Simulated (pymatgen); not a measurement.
# TiRh₃: X-ray and neutron lines compared

TiRh₃ in the cubic space group Pm3̄m, a = 3.822 Å. The two patterns below are simulations from the same structure, for Cu Kα radiation (1.5418 Å) and neutrons of 1 Å (without magnetic scattering). The axis d doesn’t depend on the wavelength, so lines of the same planes stand at the same place.

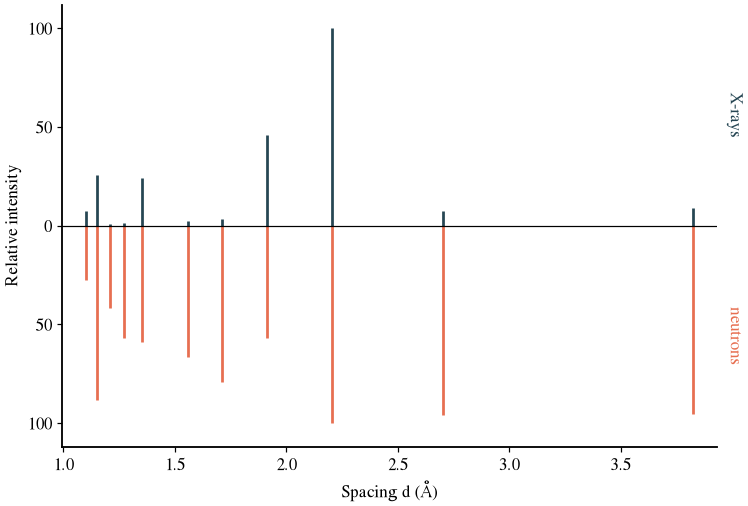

(111), at d = 2.207 Å, is the strongest line with both in the range shown. (110) goes from 7 % with X-rays to 96 % with neutrons. X-rays scatter from electrons, so Rh with 45 of them outweighs Ti with 22, and the atoms' scattering falls off towards small d. Neutrons scatter from nuclei, without such a fall-off, and with scattering lengths that have nothing to do with the number of electrons: 5.9 fm for Rh and −3.4 fm for Ti. The negative sign of Ti means a phase opposite to that of the other nuclei. The X-ray pattern was computed with B factors of 1.1 to 1.4 Å², the neutron pattern with the atoms at rest. Both patterns are scaled to their strongest line in the range shown; lines under about 1 % are missing.

Wall times of the underlying runs (pymatgen, TiRh3), all on 1 thread of Arm Neoverse N1, shared host:

| run | wall time |
| --- | --- |
| X-ray powder pattern | 3.1 s |
| neutron powder pattern | 2.3 s |
